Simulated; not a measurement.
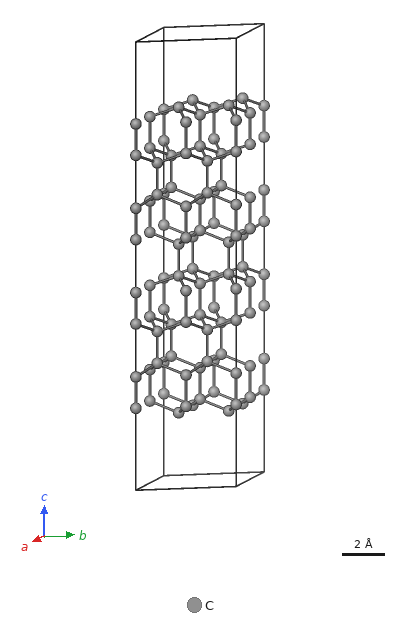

**Figure 1.** The structure as given in the input (ball-and-stick view of the 2 × 2 repeat of the cell, with the vacuum cut short, seen slightly off an axis). An atom can appear more than once, as a periodic image. Near neighbours in the periodic cell (some may lie outside the picture): C has 3 C at 1.54 Å; C has 4 C at 1.54 to 1.56 Å.

# Run report: C, geometry relaxation (part 1 of 3)

- system: C (slab, 16 atoms in the cell)
- method: DFT PBEsol, scalar-relativistic, plane waves, PAW, no spin polarisation

The structure derives from an entry of the Crystallography Open Database. It belongs to a series of runs on one base structure; here: (0 0 1) slab, atoms relaxed.

**Input file**
```yaml
crystal:
  lattice:
    - [2.5053676374, 0.0, 0.0]
    - [-1.2526838187, 2.1697120198, 0.0]
    - [0.0, 0.0, 29.968364161]
  atoms:
    - { symbol: C, position: [0.3333333333, 0.6666666667, 0.2502639103] }
    - { symbol: C, position: [0.0, 0.0, 0.2675262902] }
    - { symbol: C, position: [0.0, 0.0, 0.3187953217] }
    - { symbol: C, position: [0.6666666667, 0.3333333333, 0.3360577017] }
    - { symbol: C, position: [0.6666666667, 0.3333333333, 0.3881567063] }
    - { symbol: C, position: [0.0, 0.0, 0.4054190862] }
    - { symbol: C, position: [0.0, 0.0, 0.4566881177] }
    - { symbol: C, position: [0.3333333333, 0.6666666667, 0.4739504977] }
    - { symbol: C, position: [0.3333333333, 0.6666666667, 0.5260495023] }
    - { symbol: C, position: [0.0, 0.0, 0.5433118823] }
    - { symbol: C, position: [0.0, 0.0, 0.5945809138] }
    - { symbol: C, position: [0.6666666667, 0.3333333333, 0.6118432937] }
    - { symbol: C, position: [0.6666666667, 0.3333333333, 0.6639422983] }
    - { symbol: C, position: [0.0, 0.0, 0.6812046783] }
    - { symbol: C, position: [0.0, 0.0, 0.7324737098] }
    - { symbol: C, position: [0.3333333333, 0.6666666667, 0.7497360897] }
basis:
  ecutwfc: 420
kpoints:
  mp_grid: { grid: [12, 12, 1] }
hamiltonian:
  xc: pbesol
scf:
  occupations: { method: gaussian, width: 0.05 }
output:
  forces: true
  eigenvalues: true
  write_density: true
  write_potential: true
  elf: true
  volumetric_format: npy
relax:
  adjacent_minimum: "off"
  f_tol: 0.02
  max_steps: 60
efield:
  axis: 3
  dipole_correction: true
  ramp_width: 0.04
```

Hardware: 2 threads of Intel Xeon @ 2.50GHz (Skylake/Cascade Lake), 32 GiB of memory available, shared host.

Launched with:
```bash
dft run input.yaml --threads 2 --pin off --max-ram 5120MiB --backend cpu --events-out ev --progress --plain --runs-dir out
```

**The program's output**
```
Engine: dft, x86_64-unknown-linux-gnu
Pseudopotentials: kind: paw
Pseudopotential: C, paw, valence charge 4, recommended cutoff 420 eV (normal), C.paw
Functional definition: PBEsol
  exchange = pbesol_x
  correlation = pbesol_c
Crystal: 16 atoms, lattice volume = 162.906 Å³
Basis set: ecut = 420 eV, 3179 PW (Γ), exchange–correlation on 36×36×432 points (8 copies of the dense FFT grid, shifted against one another)
Bands: 48, of which v1, the nominal top of the filled ones, is band 32 counted from 1 (31 counted from 0)
Symmetry: 6 space group operations
k-points: 19 of 144 (time reversal used)
Non-local potential: C, projectors of the file, l = 0: 2, l = 1: 2, l = 2: 1
PAW form: soft (Blöchl's): semilocal exchange-correlation on the pseudo side does not see the compensation charge
PAW frozen core: C, regenerated for the run's functional, and the local potential with it (the file was generated under x = pbe(κ = 0.804, μ = 0.2195149727645171), c = pbe(β = 0.06672455060314922))
PAW one-centre angular grid: C, 110 points (default); XC on 64 Gauss nodes
Initial density: superposition of atomic densities (neutral atoms: chi_scale 0, normalization atom), corrected by the library's trained network
Initial wavefunctions: pseudopotential atomic-orbital guess
Functional: x = pbesol(κ = 0.804, μ = 0.12345679012345678), c = pbesol(β = 0.046)
SCF iter   1: F=—  HF=-3941.431821 eV  |F-HF|=—  |Δ(HF+E_count)|=         —  Δρ=1.54e-2  dr2=9.36e-1  ethr=1.77e-3  p=0.000 e·Å  D=1.35e-13 V/Å  ΔV_dip=-0.00 eV  dr2_dipole=1.45e-6  V_vac-E_F(+/−)=6.51/6.51 eV  ⟨swp⟩=10.4  Hψ=5774  notcnv=0  defer=122
efield: sawtooth ramp at fractional position 0.9800 (placed from the atoms, in the widest stretch of the axis that holds none; the zero of the levels goes with the place), width 0.0400; the density the first Hamiltonian is built on has a dipole p = 0.000 e·Å; the dipole correction subtracts the counter field D = 1.35e-13 V/Å, which shifts the + side's vacuum level by -0.00 eV against the − side's; the planar-averaged density in the ramp window peaks in size at 1.1e-4 e/Å³
preconditioner: auto → LDOS  [insulator: Δε(μ)=0.070 eV  Ē_g=16.343 eV  σ=0.050 eV  W_gap=0.52  n_scr=22 (ndim 8)  ℏωp=23.3 eV  f_vac=0.399  D(μ)=7.67/eV (n_scr^D=44)  ε∞_Penn≈3.0  β→1.0]
SCF iter   2: F=—  HF=-3941.347019 eV  |F-HF|=—  |Δ(HF+E_count)|=   8.48e-2  Δρ=8.66e-3  dr2=3.69e-1  ethr=1.46e-3  p=-0.000 e·Å  D=-7.85e-5 V/Å  ΔV_dip=0.00 eV  dr2_dipole=4.77e-5  V_vac-E_F(+/−)=6.12/6.12 eV  ⟨swp⟩=2.3  Hψ=1201  notcnv=0  defer=174
SCF iter   3: F=—  HF=-3941.359675 eV  |F-HF|=—  |Δ(HF+E_count)|=   1.27e-2  Δρ=8.16e-3  dr2=4.01e-1  ethr=5.77e-4  p=0.000 e·Å  D=2.17e-6 V/Å  ΔV_dip=-0.00 eV  dr2_dipole=3.78e-5  V_vac-E_F(+/−)=5.83/5.83 eV  ⟨swp⟩=4.0  Hψ=1681  notcnv=0  defer=163
SCF iter   4: F=—  HF=-3941.316113 eV  |F-HF|=—  |Δ(HF+E_count)|=   4.36e-2  Δρ=5.22e-3  dr2=1.49e-1  ethr=5.77e-4  p=-0.000 e·Å  D=-2.25e-5 V/Å  ΔV_dip=0.00 eV  dr2_dipole=1.66e-6  V_vac-E_F(+/−)=5.67/5.67 eV  ⟨swp⟩=3.4  Hψ=1496  notcnv=0  defer=157
SCF iter   5: F=—  HF=-3941.306627 eV  |F-HF|=—  |Δ(HF+E_count)|=   9.49e-3  Δρ=3.23e-3  dr2=5.84e-2  ethr=2.33e-4  p=0.000 e·Å  D=2.21e-5 V/Å  ΔV_dip=-0.00 eV  dr2_dipole=3.17e-5  V_vac-E_F(+/−)=5.37/5.37 eV  ⟨swp⟩=3.2  Hψ=1305  notcnv=0  defer=151
SCF iter   6: F=—  HF=-3941.302723 eV  |F-HF|=—  |Δ(HF+E_count)|=   3.90e-3  Δρ=2.10e-3  dr2=3.14e-2  ethr=9.12e-5  p=0.000 e·Å  D=3.80e-5 V/Å  ΔV_dip=-0.00 eV  dr2_dipole=1.58e-5  V_vac-E_F(+/−)=5.28/5.28 eV  ⟨swp⟩=2.8  Hψ=1149  notcnv=0  defer=151
SCF iter   7: F=—  HF=-3941.298212 eV  |F-HF|=—  |Δ(HF+E_count)|=   4.51e-3  Δρ=1.13e-3  dr2=1.16e-2  ethr=4.91e-5  p=0.000 e·Å  D=4.30e-5 V/Å  ΔV_dip=-0.00 eV  dr2_dipole=5.05e-6  V_vac-E_F(+/−)=5.30/5.30 eV  ⟨swp⟩=2.7  Hψ=1002  notcnv=0  defer=151
SCF iter   8: F=—  HF=-3941.298303 eV  |F-HF|=—  |Δ(HF+E_count)|=   9.16e-5  Δρ=6.04e-4  dr2=1.87e-3  ethr=1.81e-5  p=0.000 e·Å  D=4.56e-5 V/Å  ΔV_dip=-0.00 eV  dr2_dipole=2.95e-7  V_vac-E_F(+/−)=5.46/5.46 eV  ⟨swp⟩=3.1  Hψ=1258  notcnv=0  defer=151
SCF iter   9: F=—  HF=-3941.299113 eV  |F-HF|=—  |Δ(HF+E_count)|=   8.10e-4  Δρ=3.00e-4  dr2=2.55e-4  ethr=2.92e-6  p=0.000 e·Å  D=3.44e-5 V/Å  ΔV_dip=-0.00 eV  dr2_dipole=1.76e-7  V_vac-E_F(+/−)=5.58/5.58 eV  ⟨swp⟩=3.3  Hψ=1569  notcnv=0  defer=156
SCF iter  10: F=—  HF=-3941.299133 eV  |F-HF|=—  |Δ(HF+E_count)|=   1.97e-5  Δρ=1.96e-4  dr2=1.04e-4  ethr=3.98e-7  p=0.000 e·Å  D=2.42e-5 V/Å  ΔV_dip=-0.00 eV  dr2_dipole=1.04e-8  V_vac-E_F(+/−)=5.62/5.62 eV  ⟨swp⟩=2.8  Hψ=1443  notcnv=0  defer=157
SCF iter  11: F=—  HF=-3941.299124 eV  |F-HF|=—  |Δ(HF+E_count)|=   9.58e-6  Δρ=1.03e-4  dr2=1.77e-5  ethr=1.62e-7  p=0.000 e·Å  D=1.76e-5 V/Å  ΔV_dip=-0.00 eV  dr2_dipole=1.64e-7  V_vac-E_F(+/−)=5.62/5.62 eV  ⟨swp⟩=2.4  Hψ=1391  notcnv=0  defer=155
SCF iter  12: F=-3941.299125 eV  HF=-3941.299126 eV  |F-HF|=6.93e-7  |Δ(HF+E_count)|=   2.62e-6  Δρ=5.19e-5  dr2=3.89e-6  ethr=1.56e-8  p=0.000 e·Å  D=1.26e-5 V/Å  ΔV_dip=-0.00 eV  dr2_dipole=6.17e-8  V_vac-E_F(+/−)=5.63/5.63 eV  ⟨swp⟩=36.4  Hψ=11911  notcnv=0
the search or the solves at the SCF's close seem to have found levels that the self-consistency loop had missed (the run counts 2). By its estimate they hold under 1e-12 electrons; where the run keeps them, the occupations were computed again with them
SCF 1 converged in 12 iterations: F = -3941.299125 eV  dr2 = 3.89e-6
  greatest PAW one-centre occupation: 0.657 electrons in one spin orbital (limit 2), on the C atom at site 15 (counted from 0), in its partial waves of l = 0
relax step   1: F+E_penalty+E_count = -3941.29912548 eV  Δ(F+E_penalty+E_count) = +0.000e0 eV  max|allowed force component| = 4.792e0 eV/Å  Δτ_max = 0.0000 Å  (12 SCF iters, dr2 threshold 1.00e-5 eV, accepted)
Initial density: handed on by an earlier stage of this run
Initial wavefunctions: those handed on with the density
iter 1 solved again at ethr=1.54e-4 eV; its pass at ethr=3.10e-3 eV (dr2=9.83e-2 eV) is discarded
SCF iter   1: F=—  HF=-3942.158724 eV  |F-HF|=—  |Δ(HF+E_count)|=         —  Δρ=9.48e-3  dr2=9.86e-2  ethr=1.54e-4  p=0.000 e·Å  D=1.26e-5 V/Å  ΔV_dip=-0.00 eV  dr2_dipole=1.07e-7  V_vac-E_F(+/−)=5.33/5.33 eV  ⟨swp⟩=2.2  Hψ=4214  notcnv=0  defer=149
efield: sawtooth ramp at fractional position 0.9800 (handed on by an earlier solve), width 0.0400; the density the first Hamiltonian is built on has a dipole p = 0.000 e·Å; the dipole correction subtracts the counter field D = 1.26e-5 V/Å, which shifts the + side's vacuum level by -0.00 eV against the − side's; the planar-averaged density in the ramp window peaks in size at 1.7e-6 e/Å³
preconditioner: auto → LDOS  [insulator: Δε(μ)=0.135 eV  Ē_g=16.501 eV  σ=0.050 eV  W_gap=0.69  n_scr=22 (ndim 8)  ℏωp=23.3 eV  f_vac=0.413  D(μ)=5.61/eV (n_scr^D=22)  ε∞_Penn≈3.0  β→1.0]
SCF iter   2: F=—  HF=-3942.129367 eV  |F-HF|=—  |Δ(HF+E_count)|=   2.94e-2  Δρ=4.23e-3  dr2=3.04e-2  ethr=1.54e-4  p=0.000 e·Å  D=7.17e-6 V/Å  ΔV_dip=-0.00 eV  dr2_dipole=4.17e-8  V_vac-E_F(+/−)=5.20/5.20 eV  ⟨swp⟩=2.9  Hψ=1489  notcnv=0  defer=149
SCF iter   3: F=—  HF=-3942.125735 eV  |F-HF|=—  |Δ(HF+E_count)|=   3.63e-3  Δρ=1.99e-3  dr2=1.13e-2  ethr=4.75e-5  p=0.000 e·Å  D=6.50e-6 V/Å  ΔV_dip=-0.00 eV  dr2_dipole=2.47e-9  V_vac-E_F(+/−)=5.18/5.18 eV  ⟨swp⟩=2.1  Hψ=1455  notcnv=0  defer=167
SCF iter   4: F=—  HF=-3942.124945 eV  |F-HF|=—  |Δ(HF+E_count)|=   7.90e-4  Δρ=1.35e-3  dr2=7.78e-3  ethr=1.76e-5  p=0.000 e·Å  D=4.14e-6 V/Å  ΔV_dip=-0.00 eV  dr2_dipole=3.16e-8  V_vac-E_F(+/−)=5.12/5.12 eV  ⟨swp⟩=2.4  Hψ=1326  notcnv=0  defer=170
SCF iter   5: F=—  HF=-3942.124726 eV  |F-HF|=—  |Δ(HF+E_count)|=   2.19e-4  Δρ=9.98e-4  dr2=5.90e-3  ethr=1.22e-5  p=0.000 e·Å  D=2.33e-6 V/Å  ΔV_dip=-0.00 eV  dr2_dipole=2.07e-9  V_vac-E_F(+/−)=5.08/5.08 eV  ⟨swp⟩=2.1  Hψ=1189  notcnv=0  defer=170
SCF iter   6: F=—  HF=-3942.123910 eV  |F-HF|=—  |Δ(HF+E_count)|=   8.16e-4  Δρ=3.75e-4  dr2=1.38e-3  ethr=9.22e-6  p=0.000 e·Å  D=9.74e-8 V/Å  ΔV_dip=-0.00 eV  dr2_dipole=1.67e-10  V_vac-E_F(+/−)=5.03/5.03 eV  ⟨swp⟩=2.2  Hψ=1130  notcnv=0  defer=168
SCF iter   7: F=—  HF=-3942.123816 eV  |F-HF|=—  |Δ(HF+E_count)|=   9.43e-5  Δρ=2.35e-4  dr2=3.92e-4  ethr=2.15e-6  p=-0.000 e·Å  D=-7.70e-7 V/Å  ΔV_dip=0.00 eV  dr2_dipole=7.91e-11  V_vac-E_F(+/−)=5.03/5.03 eV  ⟨swp⟩=2.1  Hψ=1183  notcnv=0  defer=168
SCF iter   8: F=—  HF=-3942.123760 eV  |F-HF|=—  |Δ(HF+E_count)|=   5.53e-5  Δρ=1.16e-4  dr2=7.38e-5  ethr=1.56e-7  p=-0.000 e·Å  D=-7.98e-7 V/Å  ΔV_dip=0.00 eV  dr2_dipole=1.97e-9  V_vac-E_F(+/−)=5.04/5.04 eV  ⟨swp⟩=29.9  Hψ=12505  notcnv=0
SCF iter   9: F=-3942.123752 eV  HF=-3942.123758 eV  |F-HF|=5.16e-6  |Δ(HF+E_count)|=   2.75e-6  Δρ=6.90e-5  dr2=9.91e-6  ethr=1.15e-7  p=-0.000 e·Å  D=-3.47e-7 V/Å  ΔV_dip=0.00 eV  dr2_dipole=4.49e-9  V_vac-E_F(+/−)=5.07/5.07 eV  ⟨swp⟩=23.0  Hψ=10860  notcnv=0
SCF 2 converged in 9 iterations: F = -3942.123752 eV  dr2 = 9.91e-6
  greatest PAW one-centre occupation: 0.661 electrons in one spin orbital (limit 2), on the C atom at site 15 (counted from 0), in its partial waves of l = 0
relax step   2: F+E_penalty+E_count = -3942.12375245 eV  Δ(F+E_penalty+E_count) = -8.246e-1 eV  max|allowed force component| = 2.627e0 eV/Å  Δτ_max = 0.1194 Å  (9 SCF iters, dr2 threshold 1.00e-4 eV, accepted)
SCF iter   1: F=—  HF=-3942.460624 eV  |F-HF|=—  |Δ(HF+E_count)|=         —  Δρ=1.40e-2  dr2=3.05e-1  ethr=1.50e-3  p=-0.000 e·Å  D=-3.47e-7 V/Å  ΔV_dip=0.00 eV  dr2_dipole=6.40e-8  V_vac-E_F(+/−)=4.85/4.85 eV  ⟨swp⟩=5.7  Hψ=2769  notcnv=0  defer=161
efield: sawtooth ramp at fractional position 0.9800 (handed on by an earlier solve), width 0.0400; the density the first Hamiltonian is built on has a dipole p = -0.000 e·Å; the dipole correction subtracts the counter field D = -3.47e-7 V/Å, which shifts the + side's vacuum level by +0.00 eV against the − side's; the planar-averaged density in the ramp window peaks in size at 1.2e-6 e/Å³
preconditioner: auto → LDOS  [insulator: Δε(μ)=0.073 eV  Ē_g=16.400 eV  σ=0.050 eV  W_gap=0.65  n_scr=22 (ndim 8)  ℏωp=23.3 eV  f_vac=0.409  D(μ)=2.59/eV (n_scr^D=16)  ε∞_Penn≈3.0  β→1.0]
SCF iter   2: F=—  HF=-3942.396281 eV  |F-HF|=—  |Δ(HF+E_count)|=   6.43e-2  Δρ=5.68e-3  dr2=6.05e-2  ethr=4.76e-4  p=0.000 e·Å  D=7.43e-6 V/Å  ΔV_dip=-0.00 eV  dr2_dipole=2.00e-8  V_vac-E_F(+/−)=4.77/4.77 eV  ⟨swp⟩=2.8  Hψ=1649  notcnv=0  defer=167
SCF iter   3: F=—  HF=-3942.390847 eV  |F-HF|=—  |Δ(HF+E_count)|=   5.43e-3  Δρ=3.18e-3  dr2=4.49e-2  ethr=9.45e-5  p=0.000 e·Å  D=3.50e-6 V/Å  ΔV_dip=-0.00 eV  dr2_dipole=2.07e-8  V_vac-E_F(+/−)=4.75/4.75 eV  ⟨swp⟩=2.4  Hψ=1372  notcnv=0  defer=168
SCF iter   4: F=—  HF=-3942.386769 eV  |F-HF|=—  |Δ(HF+E_count)|=   4.08e-3  Δρ=1.99e-3  dr2=1.63e-2  ethr=7.02e-5  p=0.000 e·Å  D=2.51e-6 V/Å  ΔV_dip=-0.00 eV  dr2_dipole=4.57e-7  V_vac-E_F(+/−)=4.73/4.73 eV  ⟨swp⟩=2.3  Hψ=1348  notcnv=0  defer=168
SCF iter   5: F=—  HF=-3942.385178 eV  |F-HF|=—  |Δ(HF+E_count)|=   1.59e-3  Δρ=1.32e-3  dr2=6.54e-3  ethr=2.55e-5  p=0.000 e·Å  D=2.74e-6 V/Å  ΔV_dip=-0.00 eV  dr2_dipole=9.33e-7  V_vac-E_F(+/−)=4.73/4.73 eV  ⟨swp⟩=2.3  Hψ=1447  notcnv=0  defer=168
SCF iter   6: F=—  HF=-3942.384005 eV  |F-HF|=—  |Δ(HF+E_count)|=   1.17e-3  Δρ=4.23e-4  dr2=1.06e-3  ethr=1.02e-5  p=0.000 e·Å  D=1.47e-6 V/Å  ΔV_dip=-0.00 eV  dr2_dipole=7.46e-8  V_vac-E_F(+/−)=4.74/4.74 eV  ⟨swp⟩=2.3  Hψ=1483  notcnv=0  defer=168
SCF iter   7: F=—  HF=-3942.383840 eV  |F-HF|=—  |Δ(HF+E_count)|=   1.65e-4  Δρ=1.87e-4  dr2=1.13e-4  ethr=1.66e-6  p=0.000 e·Å  D=1.81e-6 V/Å  ΔV_dip=-0.00 eV  dr2_dipole=2.56e-12  V_vac-E_F(+/−)=4.75/4.75 eV  ⟨swp⟩=2.3  Hψ=1374  notcnv=0  defer=168
SCF iter   8: F=-3942.383836 eV  HF=-3942.383842 eV  |F-HF|=5.54e-6  |Δ(HF+E_count)|=   2.08e-6  Δρ=7.24e-5  dr2=1.75e-5  ethr=1.56e-7  p=0.000 e·Å  D=1.55e-6 V/Å  ΔV_dip=-0.00 eV  dr2_dipole=3.64e-9  V_vac-E_F(+/−)=4.76/4.76 eV  ⟨swp⟩=33.0  Hψ=11989  notcnv=0
SCF 3 converged in 8 iterations: F = -3942.383836 eV  dr2 = 1.75e-5
  greatest PAW one-centre occupation: 0.659 electrons in one spin orbital (limit 2), on the C atom at site 15 (counted from 0), in its partial waves of l = 0
relax step   3: F+E_penalty+E_count = -3942.38383617 eV  Δ(F+E_penalty+E_count) = -2.601e-1 eV  max|allowed force component| = 7.033e-1 eV/Å  Δτ_max = 0.1182 Å  (8 SCF iters, dr2 threshold 1.00e-4 eV, accepted)
```

The PBEsol relaxation behind this (16 atoms in its input) needed 54 s on 2 threads of Intel Xeon Platinum 8259CL (Skylake/Cascade Lake). The machine was shared with other jobs. The program was a development build.
